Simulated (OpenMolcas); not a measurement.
## Run report: Ni²⁺, multiconfigurational calculation

Ni²⁺, among 4 point charges of −1.5 e at 1.61 Å, tetrahedron (Td), whose field is part of the energies. Computed at this level: state-averaged SS-CASPT2, IPEA shift 0.25, imaginary shift 0.1 hartree, closed shells 3s 3p correlated, active space 8 electrons in the shell 3d, basis ANO-RCC-VDZP, DKH2 scalar Hamiltonian, spin-orbit coupling by RASSI with atomic mean-field integrals (OpenMolcas).

The input:
```
&GATEWAY
Coord
1

Ni 0.0 0.0 0.0
Basis=ANO-RCC-VDZP
Group=NoSym
NoMove
AngMom=0.0 0.0 0.0
AMFI
XField
4 Angstrom 0
0.929534 0.929534 0.929534 -1.500000
0.929534 -0.929534 -0.929534 -1.500000
-0.929534 0.929534 -0.929534 -1.500000
-0.929534 -0.929534 0.929534 -1.500000
&SEWARD
&RASSCF
FileOrb=start.orb
Symmetry=1
Spin=3
nActEl=8 0 0
Inactive=9
Ras2=5
CIRoot=10 10 1
SDav=10
CIMx=300
Iter=120 100
PrWF=0.3
OrbListing=Nothing
MaxOrb=0
>>> COPY $Project.JobIph JOB001
&RASSCF
FileOrb=start.orb
Symmetry=1
Spin=1
nActEl=8 0 0
Inactive=9
Ras2=5
CIRoot=15 15 1
SDav=15
CIMx=300
Iter=120 100
PrWF=0.3
OrbListing=Nothing
MaxOrb=0
>>> COPY $Project.JobIph JOB002
&RASSI
NrOfJobIphs=2 10 15
1 2 3 4 5 6 7 8 9 10
1 2 3 4 5 6 7 8 9 10 11 12 13 14 15
IphNames
JOB001
JOB002
EJob
SpinOrbit
DIPRint=1.0
SOCoupling=1000.0
Subsets=2
Property=9
'ANGMOM' 1 'ANGMOM' 2 'ANGMOM' 3 'MLTPL  1' 1 'MLTPL  1' 2 'MLTPL  1' 3
'AMFI' 1 'AMFI' 2 'AMFI' 3
SOProperty=3
'ANGMOM' 1 'ANGMOM' 2 'ANGMOM' 3
>>> COPY JOB001 $Project.JobIph
&CASPT2
Multistate=10 1 2 3 4 5 6 7 8 9 10
NoMult
Frozen=5
IPEA=0.25
Imaginary=0.1
MaxIter=60
WThr=0.0 0.3 0.05
PrWF=0.5
NoMix
>>> COPY JOB002 $Project.JobIph
&CASPT2
Multistate=15 1 2 3 4 5 6 7 8 9 10 11 12 13 14 15
NoMult
Frozen=5
IPEA=0.25
Imaginary=0.1
MaxIter=60
WThr=0.0 0.3 0.05
PrWF=0.5
NoMix
```

The file start.orb holds starting orbitals from an earlier step. A driver script formed the levels outside the program, from RASSI's spin-orbit matrix and the CASPT2 energies (for multi-state variants, the effective Hamiltonian), averaged over the components of each term or state. The log and the time are those of the CASPT2 step.

Hardware: 1 thread of AMD EPYC (Zen 5), 16 GiB of memory available, shared host.

Launched with:
```bash
OMP_NUM_THREADS=1 MOLCAS_MEM=1689 MOLCAS_PROJECT=a pymolcas a.inp > a.log  # once for each step of the input, in one work folder
```

Output (extracts):
```
--- CASPT2 ---
Orbital specifications:
      -----------------------

      Symmetry species                           1
                                                 a
      Frozen orbitals                            5
      Inactive orbitals                          4
      Active orbitals                            5
      Secondary orbitals                        20
      Deleted orbitals                           0
      Number of basis functions                 34
Type of calculation                        SS-CASPT2
      Fock operator                              state-specific
      IPEA shift                                 0.25
      Real shift                                 0.00
      Imaginary shift                            0.10
      The input orbitals will be transformed to quasi-canonical
Reference energy:       -1522.1751042464
      E2 (Non-variational):      -0.4760576905
      Shift correction:          -0.0001624255
      E2 (Variational):          -0.4762201160
      Total energy:           -1522.6513243624
      Residual norm:              0.0000008731
      Reference weight:           0.92988
      Contributions to the CASPT2 correlation energy
      Active & Virtual Only:         -0.2403380182
      One Inactive Excited:          -0.1809531709
      Two Inactive Excited:          -0.0547665014
Reference energy:       -1522.1751042464
      E2 (Non-variational):      -0.4753412732
      Shift correction:          -0.0001600856
      E2 (Variational):          -0.4755013588
      Total energy:           -1522.6506056053
      Residual norm:              0.0000009162
      Reference weight:           0.93020
      Contributions to the CASPT2 correlation energy
      Active & Virtual Only:         -0.2398353538
      One Inactive Excited:          -0.1807700961
      Two Inactive Excited:          -0.0547358234
::    CASPT2 Root  1     Total energy:  -1522.65132436
::    CASPT2 Root  2     Total energy:  -1522.65060561
::    CASPT2 Root  3     Total energy:  -1522.65154634
::    CASPT2 Root  4     Total energy:  -1522.64232978
::    CASPT2 Root  5     Total energy:  -1522.64022529
::    CASPT2 Root  6     Total energy:  -1522.64235300
::    CASPT2 Root  7     Total energy:  -1522.62853500
::    CASPT2 Root  8     Total energy:  -1522.57055222
::    CASPT2 Root  9     Total energy:  -1522.57059882
::    CASPT2 Root 10     Total energy:  -1522.57059005
--- CASPT2 ---
Orbital specifications:
      -----------------------

      Symmetry species                           1
                                                 a
      Frozen orbitals                            5
      Inactive orbitals                          4
      Active orbitals                            5
      Secondary orbitals                        20
      Deleted orbitals                           0
      Number of basis functions                 34
Type of calculation                        SS-CASPT2
      Fock operator                              state-specific
      IPEA shift                                 0.25
      Real shift                                 0.00
      Imaginary shift                            0.10
      The input orbitals will be transformed to quasi-canonical
Reference energy:       -1522.0992523985
      E2 (Non-variational):      -0.4927235167
      Shift correction:          -0.0001709544
      E2 (Variational):          -0.4928944710
      Total energy:           -1522.5921468695
      Residual norm:              0.0000004319
      Reference weight:           0.92622
      Contributions to the CASPT2 correlation energy
      Active & Virtual Only:         -0.2479952296
      One Inactive Excited:          -0.1826555208
      Two Inactive Excited:          -0.0620727662
Reference energy:       -1522.0992523985
      E2 (Non-variational):      -0.4927111641
      Shift correction:          -0.0001705948
      E2 (Variational):          -0.4928817589
      Total energy:           -1522.5921341573
      Residual norm:              0.0000004336
      Reference weight:           0.92625
      Contributions to the CASPT2 correlation energy
      Active & Virtual Only:         -0.2479390375
      One Inactive Excited:          -0.1827026190
      Two Inactive Excited:          -0.0620695076
::    CASPT2 Root  1     Total energy:  -1522.59214687
::    CASPT2 Root  2     Total energy:  -1522.59213416
::    CASPT2 Root  3     Total energy:  -1522.59222269
::    CASPT2 Root  4     Total energy:  -1522.58722556
::    CASPT2 Root  5     Total energy:  -1522.58719548
::    CASPT2 Root  6     Total energy:  -1522.54841279
::    CASPT2 Root  7     Total energy:  -1522.54835811
::    CASPT2 Root  8     Total energy:  -1522.54842433
::    CASPT2 Root  9     Total energy:  -1522.53816826
::    CASPT2 Root 10     Total energy:  -1522.53816945
::    CASPT2 Root 11     Total energy:  -1522.53815670
::    CASPT2 Root 12     Total energy:  -1522.54093826
::    CASPT2 Root 13     Total energy:  -1522.54087995
::    CASPT2 Root 14     Total energy:  -1522.54225278
::    CASPT2 Root 15     Total energy:  -1522.41220364
```

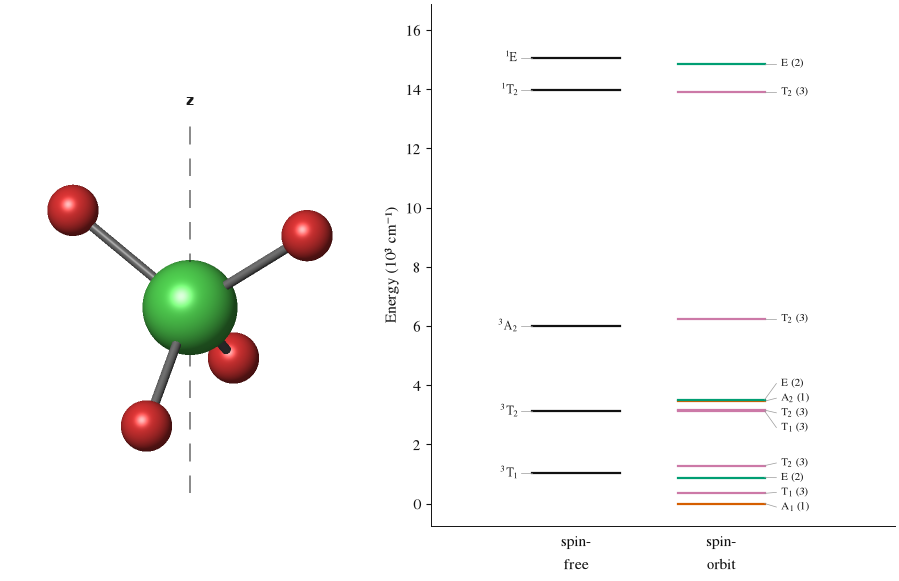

**Figure 1.** Ni²⁺ (3d⁸) among 4 point charges of −1.5 e at 1.61 Å, arranged as: tetrahedron (Td), with its levels. Labels give the representation in O, Td, D4 or D3 as the site allows (double group for half-integer spin) where it could be assigned and, in brackets, the degeneracy; spin-free states, where drawn, share the zero of the spin-orbit levels. The ground level is A₁, non-degenerate, 100 % from states of spin multiplicity 3. The next level lies at 344 cm⁻¹ (T₁). The lowest spin-free state is ³T₁, from the free-ion F term; of the same spin there follow at 2,090 cm⁻¹ (³T₂) and 4,970 cm⁻¹ (³A₂) above it.

Results in brief:

- outcome: converged; degenerate states are split by up to 467 cm⁻¹
- energy of the lowest spin-free term: −1522.65116 hartree
- energy of the lowest spin-orbit level: −1522.65586 hartree
- CASPT2 correlation energy: −0.4761 hartree
- largest spread among components of a term: 467.0 cm⁻¹
- lowest reference weight: 0.921
- wall time: 1.2 s

Notes:

The components of ³T2, which symmetry makes degenerate, are split by 467 cm⁻¹ in CASPT2, and those of 1 more by over 50 cm⁻¹. This is an artefact; the levels of such states rest on averages and are uncertain by about as much. Limits: point charges lack covalency, field too small at true ligand charges.
